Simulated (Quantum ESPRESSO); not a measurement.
**E(M) of MnRh**

How stiff is the total moment of MnRh, and does E(M) have further minima?

Program: Quantum ESPRESSO 7.5. Level of theory: PBE; plane waves with GBRV 1.5 PBE potentials, no spin-orbit coupling. Results are calculated unless marked as measured.

## Step 1: Set-up

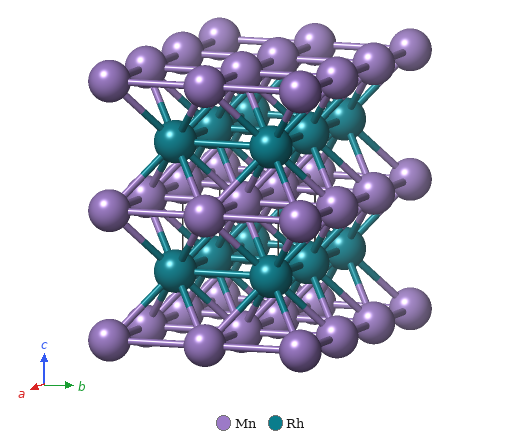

Start, viewed slightly off an axis; manganese light purple, rhodium blue. 3×2×2 cells are drawn. Some periodic images of atoms are drawn too.

The cell comes from the Crystallography Open Database.

The settings of this session are cheaper than careful work needs (see the inputs), so it shows what such settings give, not the properties of the crystal.

## Step 2: The free run

Contents of pw.in:

```
&CONTROL
  calculation = 'scf'
  prefix = 'pwscf'
  outdir = './tmp'
  pseudo_dir = './pseudo'
  disk_io = 'nowf'
/
&SYSTEM
  ibrav = 0
  nat = 2
  ntyp = 2
  ecutwfc = 24
  ecutrho = 168
  nbnd = 24
  occupations = 'smearing'
  smearing = 'gaussian'
  degauss = 0.00999582
  nspin = 2
  starting_magnetization(1) = 0.2333
  starting_magnetization(2) = 0
/
&ELECTRONS
  conv_thr = 4d-09
  electron_maxstep = 150
  mixing_beta = 0.3
/
ATOMIC_SPECIES
Mn     54.9380 mn_pbe_v1.5.uspp.F.UPF
Rh    102.9055 rh_pbe_v1.4.uspp.F.UPF
CELL_PARAMETERS bohr
   5.2514159583    0.0000000000    0.0000000000
   0.0000000000    5.2514159583    0.0000000000
   0.0000000000    0.0000000000    6.7274250037
ATOMIC_POSITIONS crystal
Mn      0.0000000000    0.0000000000    0.0000000000
Rh      0.5000000000    0.5000000000    0.5000000000
K_POINTS automatic
10 10 10 0 0 0
```

Command:

```
OMP_NUM_THREADS=1 mpirun -n 2 pw.x -nk 2 -in pw.in > pw.out
```

The log of the run:

```text
Program PWSCF v.7.5 starts

     Message from routine setup:
     using ibrav=0 with symmetry is DISCOURAGED, use correct ibrav instead

     K-points division:     npool     =       2
     Subspace diagonalization in iterative solution of the eigenvalue problem:

     G-vector sticks info
     --------------------
     sticks:   dense  smooth     PW     G-vecs:    dense   smooth      PW
     Sum         373     213     69                 6807     2961     625

     Using Slab Decomposition

     bravais-lattice index     =            0
     lattice parameter (alat)  =       5.2514  a.u.
     unit-cell volume          =     185.5247 (a.u.)^3
     number of atoms/cell      =            2
     number of atomic types    =            2
     number of electrons       =        30.00
     number of Kohn-Sham states=           24
     kinetic-energy cutoff     =      24.0000  Ry
     charge density cutoff     =     168.0000  Ry
     scf convergence threshold =      4.0E-09
     mixing beta               =       0.3000
     number of iterations used =            8  plain     mixing
     Exchange-correlation=  SLA  PW   PBX  PBC
                           (   1   4   3   4   0   0   0)

     celldm(1)=   5.251416  celldm(2)=   0.000000  celldm(3)=   0.000000
     celldm(4)=   0.000000  celldm(5)=   0.000000  celldm(6)=   0.000000

     crystal axes: (cart. coord. in units of alat)
               a(1) = (   1.000000   0.000000   0.000000 )
               a(2) = (   0.000000   1.000000   0.000000 )
               a(3) = (   0.000000   0.000000   1.281069 )

     reciprocal axes: (cart. coord. in units 2 pi/alat)
               b(1) = (  1.000000  0.000000  0.000000 )
               b(2) = (  0.000000  1.000000  0.000000 )
               b(3) = (  0.000000  0.000000  0.780598 )

     PseudoPot. # 1 for Mn read from file:
     mn_pbe_v1.5.uspp.F.UPF
     Pseudo is Ultrasoft + core correction, Zval = 15.0
     Generated by new atomic code, or converted to UPF format
     Using radial grid of  859 points,  6 beta functions with:
                l(1) =   0
                l(2) =   0
                l(3) =   1
                l(4) =   1
                l(5) =   2
                l(6) =   2
     Q(r) pseudized with  8 coefficients,  rinner =    0.950   0.950   0.950
                                                       0.950   0.950

     PseudoPot. # 2 for Rh read from file:
     rh_pbe_v1.4.uspp.F.UPF
     Pseudo is Ultrasoft + core correction, Zval = 15.0
     Generated by new atomic code, or converted to UPF format
     Using radial grid of  969 points,  7 beta functions with:
                l(1) =   0
                l(2) =   0
                l(3) =   1
                l(4) =   1
                l(5) =   2
                l(6) =   2
                l(7) =   2
     Q(r) pseudized with  8 coefficients,  rinner =    1.200   1.200   1.200
                                                       1.200   1.200

     atomic species   valence    mass     pseudopotential
     Mn               15.00    54.93800     Mn( 1.00)
     Rh               15.00   102.90550     Rh( 1.00)

     Starting magnetic structure
     atomic species   magnetization
     Mn              0.233
     Rh              0.000

     16 Sym. Ops., with inversion, found

   Cartesian axes

     site n.     atom                  positions (alat units)
         1        Mn     tau(   1) = (   0.0000000   0.0000000   0.0000000  )
         2        Rh     tau(   2) = (   0.5000000   0.5000000   0.6405344  )

     number of k points=   126  Gaussian smearing, width (Ry)=  0.0100

     Number of k-points >= 100: set verbosity='high' to print them.

     Dense  grid:     6807 G-vectors     FFT dimensions: (  24,  24,  27)

     Smooth grid:     2961 G-vectors     FFT dimensions: (  18,  18,  24)

     Check: negative core charge=   -0.000047
     Generating pointlists ...
     new r_m :   0.3936 (alat units)  2.0668 (a.u.) for type    1
     new r_m :   0.3936 (alat units)  2.0668 (a.u.) for type    2

     Initial potential from superposition of free atoms

     starting charge      28.9998, renormalised to      30.0000

     negative rho (up, down):  2.836E-02 2.843E-02
     Starting wfcs are   25 randomized atomic wfcs

     Self-consistent Calculation

     iteration #  1     ecut=    24.00 Ry     beta= 0.30
     Davidson diagonalization with overlap
     ethr =  1.00E-02,  avg # of iterations =  4.1

     negative rho (up, down):  2.893E-02 2.909E-02

     total energy              =    -381.19169419 Ry
     estimated scf accuracy    <       2.62237392 Ry

     total magnetization       =     2.23 Bohr mag/cell
     absolute magnetization    =     2.40 Bohr mag/cell

     iteration #  2     ecut=    24.00 Ry     beta= 0.30
     Davidson diagonalization with overlap
     ethr =  8.74E-03,  avg # of iterations =  2.0

     negative rho (up, down):  3.008E-02 3.025E-02

     total energy              =    -380.96018526 Ry
     estimated scf accuracy    <       3.94825220 Ry

     total magnetization       =     1.89 Bohr mag/cell
     absolute magnetization    =     2.15 Bohr mag/cell

     iteration #  3     ecut=    24.00 Ry     beta= 0.30
     Davidson diagonalization with overlap
     ethr =  8.74E-03,  avg # of iterations =  1.0

     negative rho (up, down):  3.032E-02 3.068E-02

     total energy              =    -381.54796878 Ry
     estimated scf accuracy    <       1.86265253 Ry

     total magnetization       =     3.06 Bohr mag/cell
     absolute magnetization    =     3.08 Bohr mag/cell

     [... further iterations left out ...]

     iteration # 11     ecut=    24.00 Ry     beta= 0.30
     Davidson diagonalization with overlap
     ethr =  2.12E-07,  avg # of iterations =  1.1

     negative rho (up, down):  3.051E-02 3.209E-02

     total energy              =    -381.62565277 Ry
     estimated scf accuracy    <       0.00000100 Ry

     total magnetization       =     3.54 Bohr mag/cell
     absolute magnetization    =     3.70 Bohr mag/cell

     iteration # 12     ecut=    24.00 Ry     beta= 0.30
     Davidson diagonalization with overlap
     ethr =  3.34E-09,  avg # of iterations =  1.9

     negative rho (up, down):  3.050E-02 3.209E-02

     total energy              =    -381.62565397 Ry
     estimated scf accuracy    <       0.00000025 Ry

     total magnetization       =     3.55 Bohr mag/cell
     absolute magnetization    =     3.70 Bohr mag/cell

     iteration # 13     ecut=    24.00 Ry     beta= 0.30
     Davidson diagonalization with overlap
     ethr =  8.31E-10,  avg # of iterations =  1.2

     negative rho (up, down):  3.050E-02 3.209E-02

     total energy              =    -381.62565438 Ry
     estimated scf accuracy    <       0.00000002 Ry

     total magnetization       =     3.55 Bohr mag/cell
     absolute magnetization    =     3.70 Bohr mag/cell

     iteration # 14     ecut=    24.00 Ry     beta= 0.30
     Davidson diagonalization with overlap
     ethr =  6.11E-11,  avg # of iterations =  2.1

     negative rho (up, down):  3.050E-02 3.209E-02

     Magnetic moment per site  (integrated on atomic sphere of radius R)
     atom   1 (R=0.394)  charge= 13.5383  magn=  3.3810
     atom   2 (R=0.394)  charge= 13.0673  magn=  0.0848

     End of self-consistent calculation

     Number of k-points >= 100: set verbosity='high' to print the bands.

     the Fermi energy is    18.3995 ev

!    total energy              =    -381.62565468 Ry
     estimated scf accuracy    <          1.4E-09 Ry
     smearing contrib. (-TS)   =      -0.00184958 Ry
     internal energy E=F+TS    =    -381.62380510 Ry

     The total energy is F=E-TS. E is the sum of the following terms:
     one-electron contribution =    -117.35970703 Ry
     hartree contribution      =      79.19721745 Ry
     xc contribution           =     -56.36343590 Ry
     ewald contribution        =    -287.09787962 Ry

     total magnetization       =     3.55 Bohr mag/cell
     absolute magnetization    =     3.70 Bohr mag/cell

     convergence has been achieved in  14 iterations

=------------------------------------------------------------------------------=
   JOB DONE.
=------------------------------------------------------------------------------=
```

Wall time 19 s (2 MPI ranks of Intel Xeon Platinum 8488C (Sapphire Rapids), shared host); peak memory 0.18 GiB; 37 s of CPU time.

Spin moment in the atom's sphere by atom:

```tsv
atom	spin moment in the atom's sphere (μB)
Mn1	3.38
Rh2	0.08
```

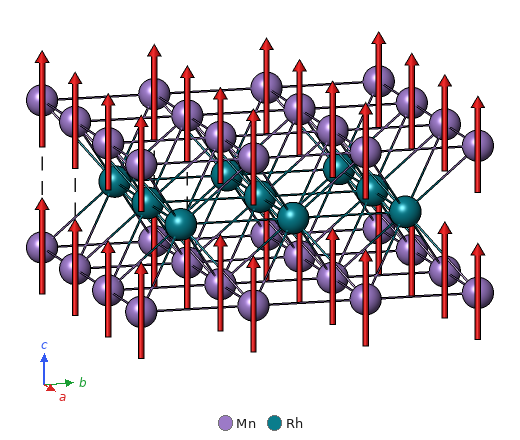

Spin moment in the atom's sphere as arrows, the longest 3.38 μB. Up and down stand for the sign. Arrows give size and sign along the axis of quantisation, drawn up and down the page. 3×3×1 cells are drawn. Some periodic images of atoms are drawn too.

Numbers from this step:

| Item | Value |
| --- | --- |
| smearing term TS | 0.02516 eV |
| magnetization | 3.547 μB |
| absolute magnetization | 3.704 μB |
| final state | ferromagnetic |

## Step 3: Moment fixed at 0 μB

The two spin channels are filled to separate Fermi energies, so that the total moment meets the target. Half of the up one less the down one is the slope dE/dM.

Changes to pw.in since step 2:

```diff
@@ -18,4 +18,5 @@
   nspin = 2
-  starting_magnetization(1) = 0.2333
+  starting_magnetization(1) = 0.0117
   starting_magnetization(2) = 0
+  tot_magnetization = 0
 /
```

The log of the run:

```text
     [... lines left out ...]
Program PWSCF v.7.5 starts
     [... lines left out ...]
     number of atoms/cell      =            2
     [... lines left out ...]
     number of electrons       =        30.00 (up:  15.00, down:  15.00)
     number of Kohn-Sham states=           24
     kinetic-energy cutoff     =      24.0000  Ry
     charge density cutoff     =     168.0000  Ry
     scf convergence threshold =      4.0E-09
     [... lines left out ...]
     16 Sym. Ops., with inversion, found
     [... lines left out ...]
     number of k points=   126  Gaussian smearing, width (Ry)=  0.0100
     [... lines left out ...]
     iteration # 25     ecut=    24.00 Ry     beta= 0.30
     [... lines left out ...]
     Magnetic moment per site  (integrated on atomic sphere of radius R)
     atom   1 (R=0.394)  charge= 13.5695  magn=  0.0000
     atom   2 (R=0.394)  charge= 12.9978  magn= -0.0000
     [... lines left out ...]
     the spin up/dw Fermi energies are    18.2122   18.2131 ev
!    total energy              =    -381.57640722 Ry
     estimated scf accuracy    <          3.0E-09 Ry
     smearing contrib. (-TS)   =      -0.00336044 Ry
     [... lines left out ...]
     total magnetization       =     0.00 Bohr mag/cell
     absolute magnetization    =     0.00 Bohr mag/cell
     convergence has been achieved in  25 iterations
```

Elapsed: 33 s, on 2 MPI ranks; peak memory 0.18 GiB; 66 s of CPU time.

Read from the output:

```
magnetization                                 : 0 μB
absolute magnetization                        : 0 μB
half the difference of the two Fermi energies : -0.4 meV
largest moment                                : 0 μB
```

## Step 4: Moment fixed at 0.798 μB

Changes to pw.in since step 3:

```diff
@@ -13,3 +13,3 @@
   ecutrho = 168
-  nbnd = 24
+  nbnd = 25
   occupations = 'smearing'
@@ -18,5 +18,5 @@
   nspin = 2
-  starting_magnetization(1) = 0.0117
+  starting_magnetization(1) = 0.0532
   starting_magnetization(2) = 0
-  tot_magnetization = 0
+  tot_magnetization = 0.798
 /
```

The log of the run:

```text
     [... lines left out ...]
Program PWSCF v.7.5 starts
     [... lines left out ...]
     number of atoms/cell      =            2
     [... lines left out ...]
     number of electrons       =        30.00 (up:  15.40, down:  14.60)
     number of Kohn-Sham states=           25
     kinetic-energy cutoff     =      24.0000  Ry
     charge density cutoff     =     168.0000  Ry
     scf convergence threshold =      4.0E-09
     [... lines left out ...]
     16 Sym. Ops., with inversion, found
     [... lines left out ...]
     number of k points=   126  Gaussian smearing, width (Ry)=  0.0100
     [... lines left out ...]
     iteration # 17     ecut=    24.00 Ry     beta= 0.30
     [... lines left out ...]
     Magnetic moment per site  (integrated on atomic sphere of radius R)
     atom   1 (R=0.394)  charge= 13.5669  magn=  1.0829
     atom   2 (R=0.394)  charge= 13.0020  magn= -0.2678
     [... lines left out ...]
     the spin up/dw Fermi energies are    18.0126   18.4462 ev
!    total energy              =    -381.58575676 Ry
     estimated scf accuracy    <          1.2E-09 Ry
     smearing contrib. (-TS)   =      -0.00216230 Ry
     [... lines left out ...]
     total magnetization       =     0.80 Bohr mag/cell
     absolute magnetization    =     1.42 Bohr mag/cell
     convergence has been achieved in  17 iterations
```

The job ended after 24 s (2 MPI ranks; peak memory 0.19 GiB).

Spin moment in the atom's sphere by atom:

```tsv
atom	spin moment in the atom's sphere (μB)
Mn1	1.08
Rh2	-0.27
```

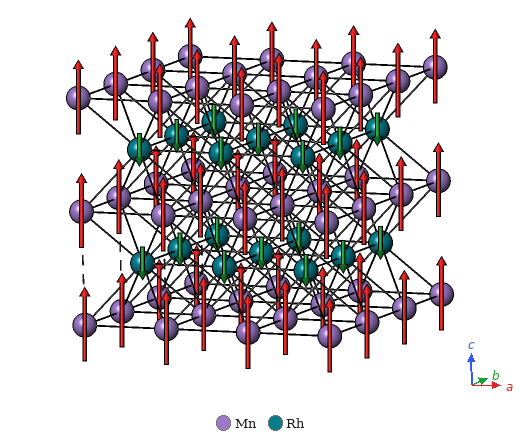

Spin moment in the atom's sphere as arrows, the longest 1.08 μB. Up and down stand for the sign. Arrows give size and sign along the axis of quantisation, drawn up and down the page. Each arrow also spans its atom, so small moments look longer than they are. The two directions have two colours. 3×3×2 cells are drawn. Some periodic images of atoms are drawn too.

Numbers from this step:

| Quantity | Value |
| --- | --- |
| magnetization | 0.798 μB |
| absolute magnetization | 1.419 μB |
| half the difference of the two Fermi energies | -216.8 meV |

## Step 5: Moment fixed at 1.596 μB

Changes to pw.in since step 4:

```diff
@@ -18,5 +18,5 @@
   nspin = 2
-  starting_magnetization(1) = 0.0532
+  starting_magnetization(1) = 0.1064
   starting_magnetization(2) = 0
-  tot_magnetization = 0.798
+  tot_magnetization = 1.596
 /
```

The log of the run:

```text
     [... lines left out ...]
Program PWSCF v.7.5 starts
     [... lines left out ...]
     number of atoms/cell      =            2
     [... lines left out ...]
     number of electrons       =        30.00 (up:  15.80, down:  14.20)
     number of Kohn-Sham states=           25
     kinetic-energy cutoff     =      24.0000  Ry
     charge density cutoff     =     168.0000  Ry
     scf convergence threshold =      4.0E-09
     [... lines left out ...]
     16 Sym. Ops., with inversion, found
     [... lines left out ...]
     number of k points=   126  Gaussian smearing, width (Ry)=  0.0100
     [... lines left out ...]
     iteration # 15     ecut=    24.00 Ry     beta= 0.30
     [... lines left out ...]
     Magnetic moment per site  (integrated on atomic sphere of radius R)
     atom   1 (R=0.394)  charge= 13.5624  magn=  1.8597
     atom   2 (R=0.394)  charge= 13.0114  magn= -0.2504
     [... lines left out ...]
     the spin up/dw Fermi energies are    18.0576   18.4402 ev
!    total energy              =    -381.59807278 Ry
     estimated scf accuracy    <          3.3E-09 Ry
     smearing contrib. (-TS)   =      -0.00206609 Ry
     [... lines left out ...]
     total magnetization       =     1.60 Bohr mag/cell
     absolute magnetization    =     2.22 Bohr mag/cell
     convergence has been achieved in  15 iterations
```

Elapsed: 20 s, on 2 MPI ranks; peak memory 0.19 GiB; 40 s of CPU time.

Read from the output:

| Quantity | Value |
| --- | --- |
| magnetization | 1.596 μB |
| absolute magnetization | 2.219 μB |
| half the difference of the two Fermi energies | -191.3 meV |
| largest moment | 1.860 μB |

## Step 6: An input with a fault

One input was spoiled on purpose, to see how the program answers.

Contents of pw.in:

```
&CONTROL
  calculation = 'scf'
  prefix = 'pwscf'
  outdir = './tmp'
  pseudo_dir = './pseudo'
  disk_io = 'nowf'
/
&SYSTEM
  ibrav = 0
  nat = 2
  ntyp = 2
  ecutwfc = 24
  ecutrho = 168
  nbnd = 24
  occupations = 'smearing'
  smearing = 'gaussian'
  nspin = 2
  starting_magnetization(1) = 0.2333
  starting_magnetization(2) = 0
/
&ELECTRONS
  conv_thr = 4d-09
  electron_maxstep = 75
  mixing_beta = 0.3
/
ATOMIC_SPECIES
Mn     54.9380 mn_pbe_v1.5.uspp.F.UPF
Rh    102.9055 rh_pbe_v1.4.uspp.F.UPF
CELL_PARAMETERS angstrom
   2.7789296501    0.0000000000    0.0000000000
   0.0000000000    2.7789296501    0.0000000000
   0.0000000000    0.0000000000    3.5600000000
ATOMIC_POSITIONS crystal
Mn      0.0000000000    0.0000000000    0.0000000000
Rh      0.5000000000    0.5000000000    0.5000000000
K_POINTS automatic
10 10 10 0 0 0
```

The log of the run:

```text
     [... lines left out ...]
Program PWSCF v.7.5 starts
     Error in routine  set_occupations (1):
      smearing requires a value for gaussian broadening (degauss)
 %%%%%%%%%%%%%%%%%%%%%%%%%%%%%%%%%%%%%%%%%%%%%%%%%%%%%%%%%%%%%%%%%%%%%%%%%%%%%%
     stopping ...
```

The job ended after 0.64 s (2 MPI ranks; peak memory 0.05 GiB).

The program refused the input before any cycle.

The program's message: “set_occupations (1): smearing requires a value for gaussian broadening (degauss)”

The fault put into the input: smearing without a width.

## Step 7: E(M)

The runs not shown differ in the target, the start and the number of states alone. The point at 3.55 μB is the free run, entered with slope zero.

Energy over the lowest against total spin moment:

```tsv
total spin moment (μB a cell)	energy over the lowest (meV a cell)
0.00	670
0.80	543
1.60	375
2.40	187
3.19	22.0
3.55	0
3.99	25.1
4.79	205
```

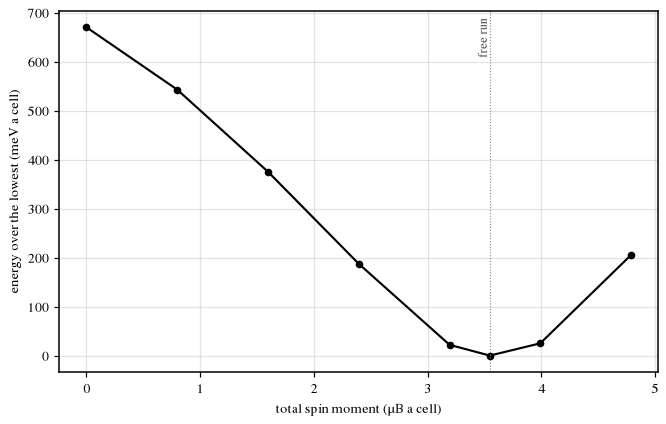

Energy over the lowest, plotted against total spin moment.

dE/dM against total spin moment:

```tsv
total spin moment (μB a cell)	dE/dM (meV/μB)
0.00	-0.434
0.80	-217
1.60	-191
2.40	-271
3.19	-120
3.55	0
3.99	107
4.79	357
```

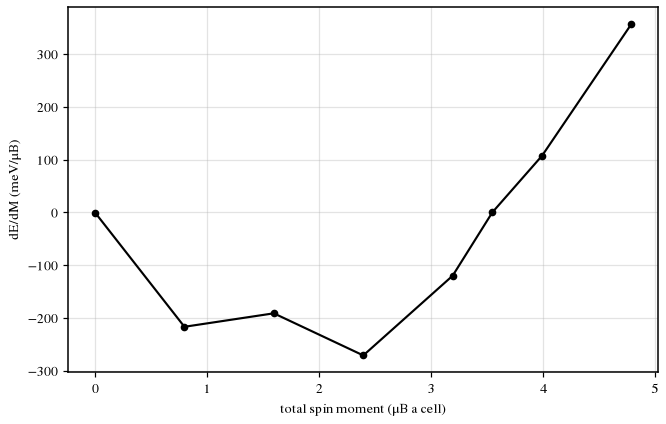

dE/dM against total spin moment.

Largest site moment against total spin moment:

```tsv
total spin moment (μB a cell)	largest site moment (μB)
0.00	2.6e-5
0.80	1.08
1.60	1.86
2.40	2.66
3.19	3.20
3.55	3.38
3.99	3.55
4.79	3.77
```

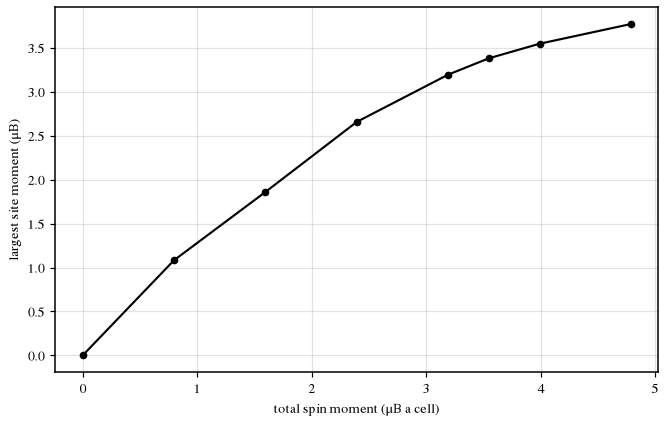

Largest site moment against total spin moment.

## Step 8: Results

| Item | Value |
| --- | --- |
| moment of the free run | 3.55 μB a cell |
| energy at zero total moment | 670 meV a cell over the lowest |
| ΔE/ΔM² from the lowest point to 3.99 and to 3.19 μB | 127 and 175 meV/μB² |

In words: At zero total moment the site moments vanish, so the 670 meV a cell is the energy of forming them. The points show one minimum alone. The cell holds one seeded atom, so opposed orders, which may lie lower, cannot form in it. The smearing is not Fermi–Dirac, so its width is no temperature. The cutoff lies under the 40 Ry that these files are usually run at.

[Logs and program files are shortened in this print: banners, set-up blocks, solver, clock and traceback lines can be left out without a mark of their own.]

[Logs are printed without paths, hosts, clocks, repeated set-up lines and the standing remarks that a program may print on its own settings, such as how far it seeks lower states.]

[Hosts, paths, dates, database ids (printed as entryN), source tags and the programs' standing remarks are cut or masked in the printed files.]

[Where a cell is said to come from a database of computed structures, the database is the Materials Project.]
